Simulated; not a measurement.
# Co: trial inputs

The task: vary one input for Co at random, run each variation, and where one fails, undo its changes one group at a time.

Method: DFT PBE, scalar-relativistic, plane waves, PAW for the reference; the trials change it, as their inputs show.

3 further runs of the same task are left out: 3 for a known fault of the program.

**1. The starting structure**

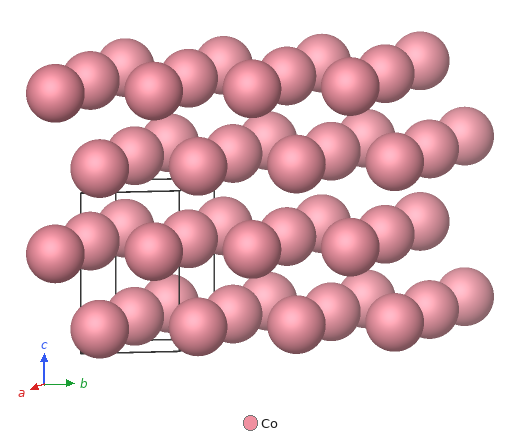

The starting structure, seen slightly off an axis (cobalt pink). 3×4×2 cells are drawn.

As a file:

```cif
data_structure
_symmetry_space_group_name_H-M 'P6_3/mmc'
_symmetry_Int_Tables_number 194
_cell_length_a 2.4720
_cell_length_b 2.4720
_cell_length_c 4.0211
_cell_angle_alpha 90.000
_cell_angle_beta 90.000
_cell_angle_gamma 120.000
_cell_volume 21.28
loop_
_atom_site_label
_atom_site_type_symbol
_atom_site_symmetry_multiplicity
_atom_site_Wyckoff_symbol
_atom_site_fract_x
_atom_site_fract_y
_atom_site_fract_z
_atom_site_occupancy
Co1 Co 2 c 0.33333 0.66667 0.25000 1
```

Source of the structure: the Materials Project (structure only). It is taken as it stands there.

**2. The reference input**

Input file input.yaml:

```yaml
crystal:
  lattice:
    - [2.4719999032, 0.0, 0.0]
    - [-1.2359999516, 2.1408147143, 0.0]
    - [0.0, 0.0, 4.02114408]
  atoms:
    - { symbol: Co, position: [0.33333333, 0.66666667, 0.25], spin: 3.0 }
    - { symbol: Co, position: [0.66666667, 0.33333333, 0.75], spin: 3.0 }
basis:
  ecutwfc: 420
kpoints:
  mp_grid: { grid: [6, 6, 4] }
hamiltonian:
  xc: pbe
scf:
  occupations: { method: gaussian, width: 0.1 }
  lower_state_search: "off"
output:
  forces: true
  stress: true
  eigenvalues: true
  populations: true
magnetization:
  spin_polarized: true
```

Its results, from an earlier run: -5126.1607 eV/atom at zero smearing, pressure 4.20 GPa, largest force 0.000 eV/Å, no gap on the mesh, site moments Co +1.66 (×2) μB, in 10 SCF cycles and 5.7 s.

Settings here are deliberately varied, not converged. Energies are extrapolated to zero smearing. Many trials also carry a cap on SCF cycles, which stays when other changes are undone.

**3. Trial 1**

Input file input.yaml:

```yaml
crystal:
  lattice:
    - [2.4719999032, 0.0, 0.0]
    - [-1.2359999516, 2.1408147143, 0.0]
    - [0.0, 0.0, 4.02114408]
  atoms:
    - { symbol: Co, position: [0.3333333333, 0.6666666667, 0.25], spin: 1.83 }
    - { symbol: Co, position: [0.6666666667, 0.3333333333, 0.75], spin: 1.83 }
basis:
  ecutwfc: 420
kpoints:
  mp_grid: { grid: [6, 6, 4] }
hamiltonian:
  xc: revpbe
  dispersion: none
scf:
  occupations: { method: gaussian, width: 0.1 }
  lower_state_search: "off"
  mixing: { algorithm: msr1, ndim: 12 }
  initial_density: { chi_scale: 0, normalization: atom }
  max_iter: 58
output:
  forces: true
  stress: true
  eigenvalues: true
  populations: true
magnetization:
  spin_polarized: true
```

Run with:

```console
$ dft run input.yaml --threads 1 --pin off --max-ram 1331MiB --backend cpu --events-out ev --progress --plain --runs-dir out
```

Output, cut to the lines that bear on the results:

```text
[...]
SCF converged after 14 iterations
Magnetization: 3.2153 μB (18.6076 up, 15.3924 down)
Absolute magnetization: 3.5282 μB (∫|ρ↑−ρ↓|, with the PAW one-centre terms)
Spin contamination: 0.0500 ħ² per cell (⟨S²⟩ above its minimum at these occupations)
Per-site moments (μB) at R_I (Å): [(1.6794820266081423, 1.017072079847606), (1.6794820266081418, 1.017072079847606)]
Free energy (F): -10259.273959 eV
[...]
E sigma→0 (E₀):  -10259.268682 eV
Entropy (-TS):   -0.010555 eV (-5.277 meV/atom)
Fermi energy:    19.230326 eV
[...]
--- Forces (eV/Å), atoms counted from 1 ---
  atom   1  Co     0.00000000     0.00000000     0.00000000
  atom   2  Co     0.00000000    -0.00000000     0.00000000
[...]
--- Stress (GPa, compression-positive) ---
        8.577520       0.000000       0.000000
        0.000000       8.577520       0.000000
        0.000000       0.000000       8.728640
  P = ⅓ Tr σ = 8.6279 GPa (86.279 kbar)
--- Band table (eV; the first three rows and the last of 42) ---
  k-point 0 ↑: bands = ["-76.9349", "-76.8743", "-40.3066", "-39.9812", "-39.9812", "-39.9592", "-39.9317", "-39.9317", "10.1008", "13.9571", "16.5515", "16.6197", "16.6197", "16.9392", "16.9392", "17.3026", "17.3026", "18.4235", "18.4235", "18.9707", "25.6363", "41.2168", "43.9216"]
[...]
--- Löwdin populations: 2 sites ---
  site symbol       q [e]    m [muB]
     0     Co     16.7873     1.6652
     1     Co     16.7873     1.6652
  spilling = 0.012513 (of n_electrons = 34.000000)
```

Run time: 6.4 s. Hardware: 1 thread of an x86-64 CPU, shared host; peak memory 0.29 GiB.

The run converges in 14 SCF iterations on 21 irreducible k-points: pressure 8.63 GPa, no gap on the mesh, cell moment 3.22 μB.

**4. Trial 2**

Input file input.yaml:

```yaml
crystal:
  lattice:
    - [2.4719999032, 0.0, 0.0]
    - [-1.2359999516, 2.1408147143, 0.0]
    - [0.0, 0.0, 4.02114408]
  atoms:
    - { symbol: Co, position: [0.3333333333, 0.6666666667, 0.25], spin: 1.83 }
    - { symbol: Co, position: [0.6666666667, 0.3333333333, 0.75], spin: 1.83 }
basis:
  ecutwfc: 420
kpoints:
  mp_grid: { kspacing: 1.2 }
hamiltonian:
  xc: pbe
scf:
  occupations: { method: gaussian, width: 0.1 }
  lower_state_search: "off"
  max_iter: 95
output:
  forces: true
  stress: true
  eigenvalues: true
  populations: true
magnetization:
  spin_polarized: true
relaxation: {}
```

Run with:

```console
$ dft run input.yaml --threads 1 --pin off --max-ram 1331MiB --backend cpu --events-out ev --progress --plain --runs-dir out
```

Output:

```text
Error: YAML parse error: error: line 26 column 1: unknown field `relaxation`, expected one of crystal, accuracy, basis, kpoints, hamiltonian, magnetization, projection, total_charge, correlation, batch, efield, external_charges, scf, relax, neb, saddle, md, ramp, phonons, dielectric, real_time, elastic, magnetic_configurations, gw, evaluate, workflow, output, checkpoint, execution
  --> <input>:26:1
   |
24 | magnetization:
25 |   spin_polarized: true
26 | relaxation: {}
   | ^ unknown field `relaxation`, expected one of crystal, accuracy, basis, kpoints, hamiltonian, magnetization, projection, total_charge, correlation, batch, efield, external_charges, scf, relax, neb, saddle, md, ramp, phonons, dielectric, real_time, elastic, magnetic_configurations, gw, evaluate, workflow, output, checkpoint, execution
```

Wall time 0.07 s (1 thread, shared host); peak memory 0.05 GiB.

The program refuses the input.

**5. Trial 2, without the unknown key**

Edit input.yaml of step 4 so:

```diff
@@ -25,2 +25 @@
   spin_polarized: true
-relaxation: {}
```

Run with:

```console
$ dft run input.yaml --threads 1 --pin off --max-ram 1331MiB --backend cpu --events-out ev --progress --plain --runs-dir out
```

Output, cut to the lines that bear on the results:

```text
[...]
SCF converged after 17 iterations
an eigenvalue changed by more than its tolerance at an iteration that met the thresholds in force, so the SCF went on 1 time: the last check found none over its tolerance
Magnetization: 3.0569 μB (18.5285 up, 15.4715 down)
Absolute magnetization: 3.4458 μB (∫|ρ↑−ρ↓|, with the PAW one-centre terms)
Spin contamination: 0.0877 ħ² per cell (⟨S²⟩ above its minimum at these occupations)
Per-site moments (μB) at R_I (Å): [(1.6146003043757822, 1.017072079847606), (1.6146003043757828, 1.017072079847606)]
Free energy (F): -10252.037928 eV
[...]
E sigma→0 (E₀):  -10252.027707 eV
Entropy (-TS):   -0.020442 eV (-10.221 meV/atom)
Fermi energy:    18.928385 eV
[...]
--- Forces (eV/Å), atoms counted from 1 ---
  atom   1  Co    -0.00000000    -0.00000000     0.00000000
  atom   2  Co    -0.00000000     0.00000000     0.00000000
[...]
--- Stress (GPa, compression-positive) ---
       11.980559       0.000000       0.000000
        0.000000      11.980559       0.000000
        0.000000       0.000000      -4.136296
  P = ⅓ Tr σ = 6.6083 GPa (66.083 kbar)
--- Band table (eV; the first three rows and the last of 12) ---
  k-point 0 ↑: bands = ["-77.0139", "-76.9535", "-40.3605", "-40.1403", "-40.1403", "-40.0911", "-40.0911", "-40.0132", "10.0157", "13.8121", "16.3976", "16.4128", "16.4128", "16.7284", "16.7284", "17.2123", "17.2123", "18.3326", "18.3326", "18.9265", "25.4849", "41.1605", "43.7916"]
[...]
--- Löwdin populations: 2 sites ---
  site symbol       q [e]    m [muB]
     0     Co     16.7627     1.6018
     1     Co     16.7627     1.6018
  spilling = 0.013960 (of n_electrons = 34.000000)
```

Wall time 4.1 s (1 thread of an x86-64 CPU, shared host); peak memory 0.27 GiB.

The run converges in 17 SCF iterations on 6 irreducible k-points: energy 147 meV per atom above the reference, pressure 6.61 GPa, no gap on the mesh, cell moment 3.06 μB.

**6. Trial 3**

Edit input.yaml of step 2 so:

```diff
@@ -6,6 +6,5 @@
   atoms:
-    - { symbol: Co, position: [0.33333333, 0.66666667, 0.25], spin: 3.0 }
-    - { symbol: Co, position: [0.66666667, 0.33333333, 0.75], spin: 3.0 }
-basis:
-  ecutwfc: 420
+    - { symbol: Co, position: [0.3333333333, 0.6666666667, 0.25], spin: 1.83 }
+    - { symbol: Co, position: [0.6666666667, 0.3333333333, 0.75], spin: 1.83 }
+basis: {}
 kpoints:
```

Run with:

```console
$ dft run input.yaml --threads 1 --pin off --max-ram 1331MiB --backend cpu --events-out ev --progress --plain --runs-dir out
```

Output:

```text
Warning: RAYON_NUM_THREADS=1 ignored (pool sized by the plan → 1); use --threads N
Engine: dft, x86_64-unknown-linux-gnu
Pseudopotentials: kind: paw
Pseudopotential: Co, paw, valence charge 17, recommended cutoff 420 eV (normal), Co.paw
Functional definition: PBE
  parameter kappa = 0.804
  parameter beta = 0.06672455060314922
  exchange = pbe_x(kappa = kappa, mu = beta*pi^2/3)
  correlation = pbe_c(beta = beta)
Crystal: 2 atoms, lattice volume = 21.280 Å³
Basis set: ecut = 420 eV, 391 PW (Γ), exchange–correlation on 36×36×54 points (8 copies of the dense FFT grid, shifted against one another)
Bands: 23, of which v1, the nominal top of the filled ones, is band 17 counted from 1 (16 counted from 0)
Symmetry: 24 space group operations
Space group: P63/mmc (ITA 194), of the structure as read, at distance tolerance 2.8e-5 Å
Magnetic group: BNS 194.263 (UNI 1493), of the structure as read, at distance tolerance 2.8e-5 Å
k-points: 21 of 144
Non-local potential: Co, projectors of the file, l = 0: 3, l = 1: 2, l = 2: 3, l = 3: 1
PAW form: soft (Blöchl's): semilocal exchange-correlation on the pseudo side does not see the compensation charge
PAW one-centre angular grid: Co, 590 points (default); XC on 64 Gauss nodes
Initial density: superposition of atomic densities (chi_scale 0.1, normalization cell)
Starting moments: Σ|m| = 3.66 μB on 2 of 2 sites
Initial wavefunctions: pseudopotential atomic-orbital guess
Functional: x = pbe(κ = 0.804, μ = 0.2195149727645171), c = pbe(β = 0.06672455060314922)
iter 1 solved again at ethr=7.65e-4 eV; its pass at ethr=3.10e-3 eV (dr2=2.60e-1 eV) is discarded
SCF iter   1: F=—  HF=-10252.213661 eV  |F-HF|=—  |Δ(HF+E_count)|=         —  Δρ=4.59e-2 (↑1.85e-2 ↓4.59e-2)  dr2=2.60e-1  dr2_m=1.25e-1  M=3.215 μB ∫|m|=3.281 μB  β_m=0.30  ethr=7.65e-4  ⟨swp⟩=1.0  Hψ=4845  notcnv=0
preconditioner: auto → none  [metal: Δε(μ)=0.072 eV  Ē_g=9.627 eV  σ=0.100 eV  W_gap=0.38  n_scr=8 (ndim 8)  ℏωp=34.2 eV  f_vac=0.000  D(μ)=2.24/eV (n_scr^D=34)  sad-step TF]
SCF iter   2: F=—  HF=-10252.243728 eV  |F-HF|=—  |Δ(HF+E_count)|=   3.01e-2  Δρ=2.70e-2 (↑1.43e-2 ↓2.70e-2)  dr2=4.24e-2  dr2_m=7.45e-2  M=3.193 μB ∫|m|=3.307 μB  β_m=0.30  ethr=7.65e-4  ⟨swp⟩=2.2  Hψ=1384  notcnv=0
SCF iter   3: F=—  HF=-10252.266829 eV  |F-HF|=—  |Δ(HF+E_count)|=   2.31e-2  Δρ=1.62e-2 (↑1.44e-2 ↓1.62e-2)  dr2=3.88e-3  dr2_m=4.43e-2  M=3.180 μB ∫|m|=3.331 μB  β_m=0.30  ethr=1.25e-4  ⟨swp⟩=2.6  Hψ=1672  notcnv=0
SCF iter   4: F=—  HF=-10252.291272 eV  |F-HF|=—  |Δ(HF+E_count)|=   2.44e-2  Δρ=1.33e-2 (↑1.33e-2 ↓1.02e-2)  dr2=1.30e-3  dr2_m=2.67e-2  M=3.171 μB ∫|m|=3.353 μB  β_m=1.00  ethr=1.14e-5  ⟨swp⟩=2.0  Hψ=1880  notcnv=0
SCF iter   5: F=—  HF=-10252.310003 eV  |F-HF|=—  |Δ(HF+E_count)|=   1.87e-2  Δρ=5.02e-3 (↑5.02e-3 ↓2.21e-3)  dr2=9.54e-4  dr2_m=2.53e-3  M=3.149 μB ∫|m|=3.406 μB  β_m=1.00  ethr=3.84e-6  ⟨swp⟩=2.0  Hψ=1926  notcnv=0
SCF iter   6: F=—  HF=-10252.315156 eV  |F-HF|=—  |Δ(HF+E_count)|=   5.15e-3  Δρ=2.85e-3 (↑2.85e-3 ↓3.11e-4)  dr2=8.06e-4  dr2_m=4.59e-4  M=3.151 μB ∫|m|=3.428 μB  β_m=1.00  ethr=2.81e-6  ⟨swp⟩=2.1  Hψ=1447  notcnv=0
SCF iter   7: F=—  HF=-10252.319632 eV  |F-HF|=—  |Δ(HF+E_count)|=   4.48e-3  Δρ=1.11e-3 (↑1.11e-3 ↓7.03e-4)  dr2=4.03e-5  dr2_m=1.54e-4  M=3.157 μB ∫|m|=3.441 μB  β_m=1.00  ethr=2.37e-6  ⟨swp⟩=2.0  Hψ=1116  notcnv=0
SCF iter   8: F=—  HF=-10252.322394 eV  |F-HF|=—  |Δ(HF+E_count)|=   2.76e-3  Δρ=7.62e-4 (↑7.62e-4 ↓4.47e-4)  dr2=1.46e-5  dr2_m=7.05e-5  M=3.163 μB ∫|m|=3.449 μB  β_m=1.00  ethr=1.18e-7  ⟨swp⟩=2.0  Hψ=1617  notcnv=0  defer=1
SCF iter   9: F=—  HF=-10252.324071 eV  |F-HF|=—  |Δ(HF+E_count)|=   1.68e-3  Δρ=5.17e-4 (↑5.17e-4 ↓4.51e-4)  dr2=4.91e-7  dr2_m=4.56e-5  M=3.168 μB ∫|m|=3.456 μB  β_m=0.30  ethr=4.28e-8  ⟨swp⟩=2.0  Hψ=1631  notcnv=0  defer=1
Mixer restart at iter 9: flushing history
spin-set hold released at iteration 9 (site moments contracting): the magnetisation degrees of freedom join the quasi-Newton model from the next iteration; the mixer history was flushed
SCF iter  10: F=—  HF=-10252.325195 eV  |F-HF|=—  |Δ(HF+E_count)|=   1.12e-3  Δρ=6.83e-4 (↑6.77e-4 ↓6.83e-4)  dr2=1.35e-7  dr2_m=9.02e-5  M=3.172 μB ∫|m|=3.460 μB  β_m=0.65  ethr=1.44e-9  ⟨swp⟩=3.0  Hψ=2023  notcnv=0  defer=1
SCF iter  11: F=—  HF=-10252.326420 eV  |F-HF|=—  |Δ(HF+E_count)|=   1.23e-3  Δρ=8.64e-4 (↑8.64e-4 ↓5.15e-4)  dr2=1.41e-5  dr2_m=9.20e-5  M=3.185 μB ∫|m|=3.477 μB  β_m=0.82  ethr=3.96e-10  ⟨swp⟩=3.6  Hψ=2488  notcnv=0  defer=1
SCF iter  12: F=—  HF=-10252.326547 eV  |F-HF|=—  |Δ(HF+E_count)|=   1.27e-4  Δρ=1.18e-3 (↑8.68e-4 ↓1.18e-3)  dr2=4.67e-4  dr2_m=5.93e-6  M=3.190 μB ∫|m|=3.483 μB  β_m=0.82  ethr=3.96e-10  ⟨swp⟩=3.9  Hψ=2576  notcnv=0  defer=1
SCF iter  13: F=—  HF=-10252.326440 eV  |F-HF|=—  |Δ(HF+E_count)|=   1.07e-4  Δρ=5.88e-5 (↑5.88e-5 ↓3.47e-5)  dr2=8.33e-7  dr2_m=8.48e-8  M=3.189 μB ∫|m|=3.483 μB  β_m=0.82  ethr=3.96e-10  ⟨swp⟩=4.1  Hψ=2582  notcnv=0  defer=1
SCF iter  14: F=-10252.326440 eV  HF=-10252.326440 eV  |F-HF|=2.05e-9  |Δ(HF+E_count)|=   1.38e-7  Δρ=5.81e-6 (↑4.20e-6 ↓5.81e-6)  dr2=1.03e-9  dr2_m=4.08e-9  M=3.189 μB ∫|m|=3.483 μB  ethr=2.94e-10  ⟨swp⟩=4.0  Hψ=3842  notcnv=0
SCF 1 converged in 14 iterations: F = -10252.326440 eV  dr2 = 1.03e-9
SCF converged after 14 iterations
Magnetization: 3.1894 μB (18.5947 up, 15.4053 down)
Absolute magnetization: 3.4837 μB (∫|ρ↑−ρ↓|, with the PAW one-centre terms)
Spin contamination: 0.0465 ħ² per cell (⟨S²⟩ above its minimum at these occupations)
Per-site moments (μB) at R_I (Å): [(1.6624742341878065, 1.017072079847606), (1.6624742341878067, 1.017072079847606)]
Free energy (F): -10252.326440 eV
Harris-Foulkes:  -10252.326440 eV  (|F-HF|=2.05e-9)
Internal energy: -10252.316288 eV  (E = F + TS)
E sigma→0 (E₀):  -10252.321364 eV
Entropy (-TS):   -0.010152 eV (-5.076 meV/atom)
Fermi energy:    19.122871 eV
--- Per-component energies (eV) ---
  E_band       = -473.105813
  E_kinetic    = 908.748596
  E_local      = -5610.048629  (includes V_loc(G=0)·N_el)
  E_nonlocal   = 908.380025
  E_hartree    = 2354.276656
  E_xc         = -318.471130
  E_vxc        = -411.003628  (∫ρ·V_xc dr)
  E_paw        = -3030.648915  (= ΣΔE_a)
  E_vpaw       = -977.734334  (= ΣTr[D̂ρ^β])
  E_aug_tail   = 0.000156  (compensation charges beyond the density's cutoff)
  E_ewald      = -5464.553046
  E_smearing   = -0.010152  (= −TS)
  E_closure    = -0.000000  (closes the sum)
  Σ components = -10252.326440   (vs F -10252.326440, Δ=0.00e0)
--- Forces (eV/Å), atoms counted from 1 ---
  atom   1  Co    -0.00000000     0.00000000     0.00000000
  atom   2  Co    -0.00000000    -0.00000000     0.00000000
  max |Σ_I F_I| component: 1.85e-17 eV/Å
--- Stress (GPa, compression-positive) ---
        4.309277      -0.000000       0.000000
       -0.000000       4.309277       0.000000
        0.000000       0.000000       3.993703
  P = ⅓ Tr σ = 4.2041 GPa (42.041 kbar)
--- Band table (eV; the first three rows and the last of 42) ---
  k-point 0 ↑: bands = ["-76.9085", "-76.8476", "-40.3316", "-40.0062", "-40.0062", "-39.9826", "-39.9565", "-39.9565", "9.9898", "13.8633", "16.4729", "16.5419", "16.5419", "16.8626", "16.8626", "17.2308", "17.2308", "18.3566", "18.3566", "18.8676", "25.5363", "41.1333", "43.7803"]
  k-point 1 ↑: bands = ["-76.8996", "-76.8565", "-40.2812", "-40.0344", "-39.9989", "-39.9989", "-39.9638", "-39.9638", "10.6147", "13.6405", "16.3212", "16.4387", "16.4387", "16.7097", "16.7097", "17.1800", "17.5530", "17.5530", "18.3069", "18.3069", "28.5443", "39.9708", "41.5018"]
  k-point 2 ↑: bands = ["-76.8782", "-76.8782", "-40.1585", "-40.1585", "-39.9814", "-39.9814", "-39.9814", "-39.9814", "12.2523", "12.2523", "16.1505", "16.1505", "16.4755", "16.4755", "16.4755", "16.4755", "18.0368", "18.0368", "18.0368", "18.0368", "34.0874", "34.0874", "41.8442"]
  k-point 20 ↓: bands = ["-74.7998", "-74.7998", "-38.2705", "-38.2705", "-38.1883", "-38.1883", "-38.0460", "-38.0460", "16.4564", "16.4564", "16.5306", "16.5306", "17.3349", "17.3349", "18.9534", "18.9534", "20.2661", "20.2661", "25.5795", "25.5795", "27.2807", "27.2807", "29.5226"]
--- Löwdin populations: 2 sites ---
  site symbol       q [e]    m [muB]
     0     Co     16.7879     1.6496
     1     Co     16.7879     1.6496
  spilling = 0.012475 (of n_electrons = 34.000000)
```

Wall time 5.7 s (1 thread of an x86-64 CPU, shared host); peak memory 0.29 GiB.

The run converges in 14 SCF iterations on 21 irreducible k-points: the reference's energy to 0.01 meV per atom, pressure 4.20 GPa, no gap on the mesh, cell moment 3.19 μB.

(Part 1 of 2 ends here.)
